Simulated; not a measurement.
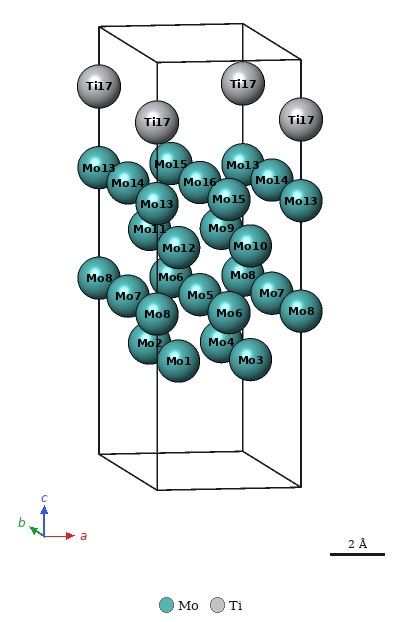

Figure 1. The structure as given in the input (spheres-only view of the cell of the calculation, with the vacuum cut short, seen slightly off an axis; atoms are numbered from 1 in the order of the input). An atom can appear more than once, as a periodic image.

# Single-point calculation, with input and output: TiMo16 (part 1 of 2)

- system: TiMo16 (slab, 17 atoms in the cell)
- method: DFT, PBE, dispersion d4, plane waves, PAW, spin-polarised

The structure derives from an entry of the Crystallography Open Database. Figures and captions count atoms from 1; the log counts them from 0 in places.

**What the program printed**
```
Engine: dft, x86_64-unknown-linux-gnu
Pseudopotentials: kind: paw
Pseudopotential: Mo, paw, valence charge 14, recommended cutoff 420 eV (normal), Mo.paw
Pseudopotential: Ti, paw, valence charge 12, recommended cutoff 420 eV (normal), Ti.paw
Functional definition: PBE
  parameter kappa = 0.804
  parameter beta = 0.06672455060314922
  exchange = pbe_x(kappa = kappa, mu = beta*pi^2/3)
  correlation = pbe_c(beta = beta)
Crystal: 17 atoms, lattice volume = 710.584 Å³
Basis set: ecut = 420 eV, 13853 PW (Γ), exchange–correlation on 120×120×540 points (8 copies of the dense FFT grid, shifted against one another)
Bands: 143, of which v1, the nominal top of the filled ones, is band 118 counted from 1 (117 counted from 0)
Symmetry: 4 space group operations
k-points: 13 of 36
Non-local potential: Mo, projectors of the file, l = 0: 3, l = 1: 2, l = 2: 2, l = 3: 1
Non-local potential: Ti, projectors of the file, l = 0: 3, l = 1: 2, l = 2: 3, l = 3: 1
PAW form: soft (Blöchl's): semilocal exchange-correlation on the pseudo side does not see the compensation charge
PAW one-centre angular grid: Mo, 590 points (default); XC on 64 Gauss nodes
PAW one-centre angular grid: Ti, 590 points (default); XC on 64 Gauss nodes
Initial density: superposition of atomic densities (neutral atoms: chi_scale 0, normalization atom)
Starting moments: Σ|m| = 2 μB on 1 of 17 sites
Initial wavefunctions: pseudopotential atomic-orbital guess
Functional: x = pbe(κ = 0.804, μ = 0.2195149727645171), c = pbe(β = 0.06672455060314922)
SCF iter   1: F=—  HF=-81805.297752 eV  |F-HF|=—  |Δ(HF+E_count)|=         —  Δρ=3.33e-2 (↑3.33e-2 ↓3.01e-2)  dr2=1.18e2  dr2_m=2.84e-1  M=1.292 μB ∫|m|=1.558 μB  β_m=0.85  ethr=3.10e-3  p=0.000 e·Å  D=5.52e-7 V/Å  ΔV_dip=-0.00 eV  dr2_dipole=7.47e0  V_vac-E_F(+/−)=6.08/6.08 eV  ⟨swp⟩=9.5  Hψ=18565  notcnv=0
Mixer restart at iter 1: flushing history
efield: sawtooth ramp at fractional position 0.0006 (placed from the atoms, in the widest stretch of the axis that holds none; the zero of the levels goes with the place), width 0.0400; the density the first Hamiltonian is built on has a dipole p = 0.000 e·Å; the dipole correction subtracts the counter field D = 5.52e-7 V/Å, which shifts the + side's vacuum level by -0.00 eV against the − side's; the planar-averaged density in the ramp window peaks in size at 1.7e-6 e/Å³
preconditioner: auto → LDOS  [metal: Δε(μ)=0.004 eV  Ē_g=4.258 eV  σ=0.100 eV  W_gap=0.02  n_scr=126 (ndim 8)  ℏωp=13.9 eV  f_vac=0.521  D(μ)=21.40/eV (n_scr^D=134)]
spin=Collinear: LDOS preconditioning applied to the charge; magnetization (m = ρ↑ − ρ↓) channel mixes plain (no charge-response kernel on spin).
SCF iter   2: F=—  HF=-81795.806438 eV  |F-HF|=—  |Δ(HF+E_count)|=    9.49e0  Δρ=1.93e-2 (↑1.89e-2 ↓1.93e-2)  dr2=4.74e1  dr2_m=3.09e-2  M=1.620 μB ∫|m|=1.909 μB  β_m=0.47  ethr=3.10e-3  p=0.079 e·Å  D=2.02e-2 V/Å  ΔV_dip=-0.52 eV  dr2_dipole=5.60e0  V_vac-E_F(+/−)=5.01/5.53 eV  ⟨swp⟩=3.4  Hψ=7767  notcnv=0  defer=292
density mixer auto → msr1: a metal under ldos (density of states about μ 2.09 of a free-electron gas's, 126 screened modes)
SCF iter   3: F=—  HF=-81791.432189 eV  |F-HF|=—  |Δ(HF+E_count)|=    4.37e0  Δρ=9.83e-3 (↑9.83e-3 ↓9.78e-3)  dr2=9.41e-1  dr2_m=4.74e-1  M=2.375 μB ∫|m|=2.677 μB  β_m=0.57  ethr=3.10e-3  p=0.322 e·Å  D=8.21e-2 V/Å  ΔV_dip=-2.10 eV  dr2_dipole=1.74e-1  V_vac-E_F(+/−)=2.77/4.88 eV  ⟨swp⟩=5.5  Hψ=8254  notcnv=0  defer=302
SCF iter   4: F=—  HF=-81791.650615 eV  |F-HF|=—  |Δ(HF+E_count)|=   2.18e-1  Δρ=5.19e-3 (↑5.19e-3 ↓3.42e-3)  dr2=2.48e-1  dr2_m=9.69e-2  M=2.653 μB ∫|m|=2.930 μB  β_m=0.65  ethr=3.99e-4  p=0.334 e·Å  D=8.49e-2 V/Å  ΔV_dip=-2.18 eV  dr2_dipole=4.70e-2  V_vac-E_F(+/−)=2.59/4.76 eV  ⟨swp⟩=3.9  Hψ=6095  notcnv=0  defer=300
SCF iter   5: F=—  HF=-81791.702747 eV  |F-HF|=—  |Δ(HF+E_count)|=   5.21e-2  Δρ=1.72e-3 (↑1.72e-3 ↓1.15e-3)  dr2=5.55e-2  dr2_m=7.38e-3  M=2.705 μB ∫|m|=2.979 μB  β_m=0.68  ethr=1.05e-4  p=0.308 e·Å  D=7.85e-2 V/Å  ΔV_dip=-2.01 eV  dr2_dipole=2.61e-3  V_vac-E_F(+/−)=2.73/4.75 eV  ⟨swp⟩=3.7  Hψ=7840  notcnv=0  defer=306
SCF iter   6: F=—  HF=-81791.720152 eV  |F-HF|=—  |Δ(HF+E_count)|=   1.74e-2  Δρ=5.45e-4 (↑5.45e-4 ↓3.71e-4)  dr2=5.88e-3  dr2_m=6.83e-4  M=2.749 μB ∫|m|=3.027 μB  β_m=0.71  ethr=2.35e-5  p=0.288 e·Å  D=7.32e-2 V/Å  ΔV_dip=-1.88 eV  dr2_dipole=2.94e-5  V_vac-E_F(+/−)=2.81/4.68 eV  ⟨swp⟩=2.6  Hψ=5999  notcnv=0  defer=305
SCF iter   7: F=—  HF=-81791.723957 eV  |F-HF|=—  |Δ(HF+E_count)|=   3.80e-3  Δρ=3.13e-4 (↑3.13e-4 ↓1.74e-4)  dr2=1.64e-3  dr2_m=2.09e-4  M=2.774 μB ∫|m|=3.060 μB  β_m=0.82  ethr=2.49e-6  p=0.282 e·Å  D=7.18e-2 V/Å  ΔV_dip=-1.84 eV  dr2_dipole=4.08e-4  V_vac-E_F(+/−)=2.82/4.66 eV  ⟨swp⟩=3.0  Hψ=6425  notcnv=0  defer=305
SCF iter   8: F=—  HF=-81791.725806 eV  |F-HF|=—  |Δ(HF+E_count)|=   1.85e-3  Δρ=2.29e-4 (↑2.29e-4 ↓8.14e-5)  dr2=9.80e-4  dr2_m=9.09e-5  M=2.790 μB ∫|m|=3.086 μB  β_m=0.85  ethr=6.94e-7  p=0.275 e·Å  D=7.00e-2 V/Å  ΔV_dip=-1.80 eV  dr2_dipole=3.72e-4  V_vac-E_F(+/−)=2.85/4.65 eV  ⟨swp⟩=3.3  Hψ=7124  notcnv=0  defer=305
SCF iter   9: F=—  HF=-81791.726011 eV  |F-HF|=—  |Δ(HF+E_count)|=   2.05e-4  Δρ=1.12e-4 (↑1.12e-4 ↓5.49e-5)  dr2=2.18e-4  dr2_m=2.03e-5  M=2.789 μB ∫|m|=3.091 μB  β_m=0.92  ethr=4.15e-7  p=0.271 e·Å  D=6.90e-2 V/Å  ΔV_dip=-1.77 eV  dr2_dipole=2.19e-5  V_vac-E_F(+/−)=2.87/4.64 eV  ⟨swp⟩=2.8  Hψ=6530  notcnv=0  defer=304
SCF iter  10: F=—  HF=-81791.726088 eV  |F-HF|=—  |Δ(HF+E_count)|=   7.68e-5  Δρ=7.84e-5 (↑7.84e-5 ↓4.85e-5)  dr2=1.56e-4  dr2_m=7.86e-6  M=2.786 μB ∫|m|=3.092 μB  β_m=0.85  ethr=9.26e-8  p=0.270 e·Å  D=6.88e-2 V/Å  ΔV_dip=-1.76 eV  dr2_dipole=1.51e-5  V_vac-E_F(+/−)=2.88/4.64 eV  ⟨swp⟩=3.1  Hψ=7214  notcnv=0  defer=304
SCF iter  11: F=—  HF=-81791.726094 eV  |F-HF|=—  |Δ(HF+E_count)|=   6.74e-6  Δρ=4.03e-5 (↑4.03e-5 ↓1.24e-5)  dr2=3.50e-5  dr2_m=3.13e-6  M=2.784 μB ∫|m|=3.090 μB  β_m=0.93  ethr=6.62e-8  p=0.271 e·Å  D=6.90e-2 V/Å  ΔV_dip=-1.77 eV  dr2_dipole=2.05e-5  V_vac-E_F(+/−)=2.88/4.64 eV  ⟨swp⟩=2.3  Hψ=5603  notcnv=0  defer=304
SCF iter  12: F=—  HF=-81791.726104 eV  |F-HF|=—  |Δ(HF+E_count)|=   1.00e-5  Δρ=2.36e-5 (↑2.36e-5 ↓1.53e-5)  dr2=1.81e-5  dr2_m=6.63e-7  M=2.785 μB ∫|m|=3.091 μB  β_m=0.82  ethr=1.48e-8  p=0.272 e·Å  D=6.92e-2 V/Å  ΔV_dip=-1.77 eV  dr2_dipole=2.42e-6  V_vac-E_F(+/−)=2.87/4.65 eV  ⟨swp⟩=3.0  Hψ=6824  notcnv=0  defer=304
SCF iter  13: F=—  HF=-81791.726105 eV  |F-HF|=—  |Δ(HF+E_count)|=   1.12e-6  Δρ=1.68e-5 (↑1.68e-5 ↓9.77e-6)  dr2=1.10e-5  dr2_m=4.26e-7  M=2.786 μB ∫|m|=3.092 μB  β_m=0.67  ethr=7.67e-9  p=0.272 e·Å  D=6.92e-2 V/Å  ΔV_dip=-1.77 eV  dr2_dipole=1.53e-6  V_vac-E_F(+/−)=2.87/4.65 eV  ⟨swp⟩=2.7  Hψ=6799  notcnv=0  defer=304
SCF iter  14: F=—  HF=-81791.726104 eV  |F-HF|=—  |Δ(HF+E_count)|=   1.25e-6  Δρ=7.15e-6 (↑7.15e-6 ↓3.70e-6)  dr2=1.03e-6  dr2_m=1.50e-7  M=2.785 μB ∫|m|=3.091 μB  β_m=0.84  ethr=4.67e-9  p=0.272 e·Å  D=6.92e-2 V/Å  ΔV_dip=-1.78 eV  dr2_dipole=4.85e-7  V_vac-E_F(+/−)=2.87/4.65 eV  ⟨swp⟩=3.0  Hψ=5900  notcnv=0  defer=304
SCF iter  15: F=—  HF=-81791.726105 eV  |F-HF|=—  |Δ(HF+E_count)|=   9.66e-7  Δρ=3.41e-6 (↑3.41e-6 ↓2.13e-6)  dr2=4.35e-7  dr2_m=2.59e-8  M=2.786 μB ∫|m|=3.091 μB  β_m=0.88  ethr=4.36e-10  p=0.272 e·Å  D=6.92e-2 V/Å  ΔV_dip=-1.78 eV  dr2_dipole=1.24e-7  V_vac-E_F(+/−)=2.87/4.65 eV  ⟨swp⟩=3.2  Hψ=7185  notcnv=0  defer=304
SCF iter  16: F=—  HF=-81791.726105 eV  |F-HF|=—  |Δ(HF+E_count)|=   2.33e-7  Δρ=1.04e-6 (↑1.04e-6 ↓9.76e-7)  dr2=5.53e-8  dr2_m=8.03e-10  M=2.786 μB ∫|m|=3.092 μB  β_m=0.81  ethr=1.84e-10  p=0.272 e·Å  D=6.92e-2 V/Å  ΔV_dip=-1.78 eV  dr2_dipole=2.57e-12  V_vac-E_F(+/−)=2.87/4.65 eV  ⟨swp⟩=3.2  Hψ=6749  notcnv=0  defer=304
iter 17 met the thresholds in force, and the SCF goes on: an eigenvalue changes by 0.53 meV, over its tolerance of 0.50 meV (output.eigenvalues, Limitations)
SCF iter  17: F=-81791.726105 eV  HF=-81791.726105 eV  |F-HF|=1.29e-8  |Δ(HF+E_count)|=  8.59e-10  Δρ=5.82e-7 (↑5.82e-7 ↓4.49e-7)  dr2=1.63e-8  dr2_m=3.27e-10  M=2.786 μB ∫|m|=3.092 μB  β_m=0.77  ethr=2.34e-11  p=0.272 e·Å  D=6.92e-2 V/Å  ΔV_dip=-1.78 eV  dr2_dipole=1.67e-9  V_vac-E_F(+/−)=2.87/4.65 eV  ⟨swp⟩=16.5  Hψ=18789  notcnv=0
iter 18 met the thresholds in force, and the SCF goes on: an eigenvalue changes by 0.58 meV, over its tolerance of 0.50 meV (output.eigenvalues, Limitations)
SCF iter  18: F=-81791.726105 eV  HF=-81791.726105 eV  |F-HF|=6.23e-9  |Δ(HF+E_count)|=   1.46e-9  Δρ=3.75e-7 (↑3.75e-7 ↓1.55e-7)  dr2=5.64e-9  dr2_m=2.39e-10  M=2.786 μB ∫|m|=3.092 μB  β_m=1.00  ethr=6.89e-12  p=0.272 e·Å  D=6.92e-2 V/Å  ΔV_dip=-1.78 eV  dr2_dipole=1.98e-9  V_vac-E_F(+/−)=2.87/4.65 eV  ⟨swp⟩=1.3  Hψ=9097  notcnv=0
Mixer restart at iter 18: flushing history
SCF iter  19: F=-81791.726099 eV  HF=-81791.726105 eV  |F-HF|=6.68e-6  |Δ(HF+E_count)|=   6.40e-8  Δρ=2.05e-6 (↑2.05e-6 ↓1.84e-6)  dr2=4.15e-6  dr2_m=9.77e-10  M=2.786 μB ∫|m|=3.092 μB  β_m=1.00  ethr=2.39e-12  p=0.272 e·Å  D=6.92e-2 V/Å  ΔV_dip=-1.78 eV  dr2_dipole=2.58e-6  V_vac-E_F(+/−)=2.87/4.65 eV  ⟨swp⟩=3.2  Hψ=7026  notcnv=0  κ⁻¹=1.0e0(r=1)
SCF iter  20: F=-81791.726105 eV  HF=-81791.726105 eV  |F-HF|=3.29e-7  |Δ(HF+E_count)|=   5.52e-8  Δρ=9.40e-7 (↑9.40e-7 ↓8.78e-7)  dr2=2.85e-7  dr2_m=2.45e-10  M=2.786 μB ∫|m|=3.092 μB  β_m=1.00  ethr=2.39e-12  p=0.272 e·Å  D=6.92e-2 V/Å  ΔV_dip=-1.78 eV  dr2_dipole=4.98e-8  V_vac-E_F(+/−)=2.87/4.65 eV  ⟨swp⟩=3.0  Hψ=5886  notcnv=0  κ⁻¹=4.8e-3(r=2)
SCF iter  21: F=-81791.726105 eV  HF=-81791.726105 eV  |F-HF|=6.49e-8  |Δ(HF+E_count)|=   5.05e-9  Δρ=4.45e-7 (↑4.45e-7 ↓4.09e-7)  dr2=6.65e-8  dr2_m=5.11e-11  M=2.786 μB ∫|m|=3.091 μB  ethr=2.39e-12  p=0.272 e·Å  D=6.92e-2 V/Å  ΔV_dip=-1.78 eV  dr2_dipole=2.22e-10  V_vac-E_F(+/−)=2.87/4.65 eV  ⟨swp⟩=2.0  Hψ=10697  notcnv=0
SCF 1 converged in 21 iterations: F = -81791.726105 eV  dr2 = 6.65e-8
  greatest PAW one-centre occupation: 0.999 electrons in one spin orbital (limit 2), on the Ti atom at site 16 (counted from 0), in its partial waves of l = 0
```

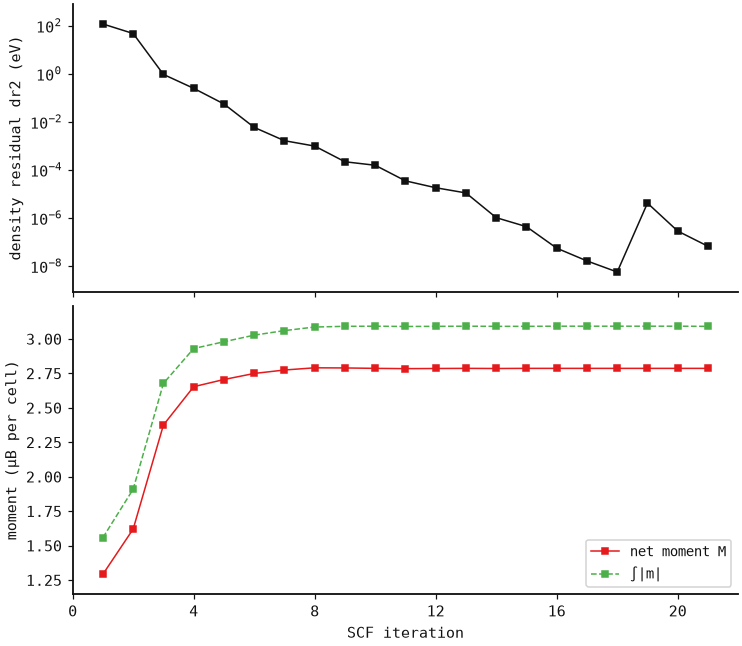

Figure 2. Convergence of the self-consistent field: density residual dr2 and magnetic moment against the SCF iteration. The residual comes down, with one marked jump up, by a factor of about 700, at step 19. The net moment goes from 1.3 to 2.8 μB per cell.

```
SCF converged after 21 iterations
an eigenvalue changed by more than its tolerance at an iteration that met the thresholds in force, so the SCF went on 2 times, its first undamped step at iteration 18: the last check found none over its tolerance
Magnetization: 2.7858 μB (119.3929 up, 116.6071 down)
Absolute magnetization: 3.0966 μB (∫|ρ↑−ρ↓|, with the PAW one-centre terms)
Spin contamination: 0.4403 ħ² per cell (⟨S²⟩ above its minimum at these occupations)
Per-site moments (μB) at R_I (Å): [(-0.0009682812040346715, 1.118224513929171), (-0.0062861969722155684, 1.118224513929171), (-0.006286196972215565, 1.118224513929171), (-0.0009682812040345988, 1.118224513929171), (0.006388182440003914, 1.1154001674227256), (0.005439928743365662, 1.118224513929171), (0.005439928743365693, 1.118224513929171), (0.00398114114004926, 1.118224513929171), (0.010853950509670973, 1.0831652181142306), (0.0037697810093681927, 1.1108850455228831), (0.0037697810093682096, 1.1108850455228831), (0.010853950509670824, 1.0831652181142306), (-0.04171660314441256, 1.0831652181142306), (0.007493484144548169, 1.1108850455228831), (0.0074934841445479985, 1.1108850455228831), (-0.018799805829260753, 1.1000391554345488), (2.1286363011873233, 1.3073985104686556)]
Free energy (F): -81791.726105 eV
Harris-Foulkes:  -81791.726105 eV  (|F-HF|=6.49e-8)
Internal energy: -81791.651818 eV  (E = F + TS)
E sigma→0 (E₀):  -81791.688962 eV
Entropy (-TS):   -0.074287 eV (-4.370 meV/atom)
Fermi energy:    5.553930 eV
Dipole field:    D = 0.069247 V/Å  (p = 0.271927 e·Å, saw-weighted, corrected)
Work function:   Φ+ = 2.8697 eV   Φ− = 4.6452 eV
Levels:          The Fermi level and band energies are counted from a zero that moves with the ramp; work functions are not
--- Per-component energies (eV) ---
  E_band       = -4592.048723
  E_kinetic    = 7311.740305
  E_local      = -318947.900261  (includes V_loc(G=0)·N_el)
  E_nonlocal   = 2307.408846
  E_hartree    = 155482.307398
  E_xc         = -3018.845679
  E_vxc        = -3766.359667  (∫ρ·V_xc dr)
  E_paw        = -52272.784712  (= ΣΔE_a)
  E_vpaw       = -2481.262839  (= ΣTr[D̂ρ^β])
  E_aug_tail   = -0.000028  (compensation charges beyond the density's cutoff)
  E_efield     = 0.009415  (sawtooth field / dipole correction)
  E_vefield    = 19.840738  (∫n·V_field dr)
  E_ewald      = 127354.865838
  E_disp       = -8.452941  (pairwise vdW)
  E_smearing   = -0.074287  (= −TS)
  E_closure    = -0.000000  (closes the sum)
  Σ components = -81791.726105   (vs F -81791.726105, Δ=0.00e0)
```

Cost: the run behind this (17 atoms in its input) needed 3.3 min on 2 threads of Intel Xeon 6975P-C (Granite Rapids), with a peak memory of 3.3 GiB. The command was `dft run input.yaml --threads 2 --pin off --max-ram 5120MiB --backend cpu --events-out ev --progress --plain --runs-dir out`. The host was shared, and the program was a development build.
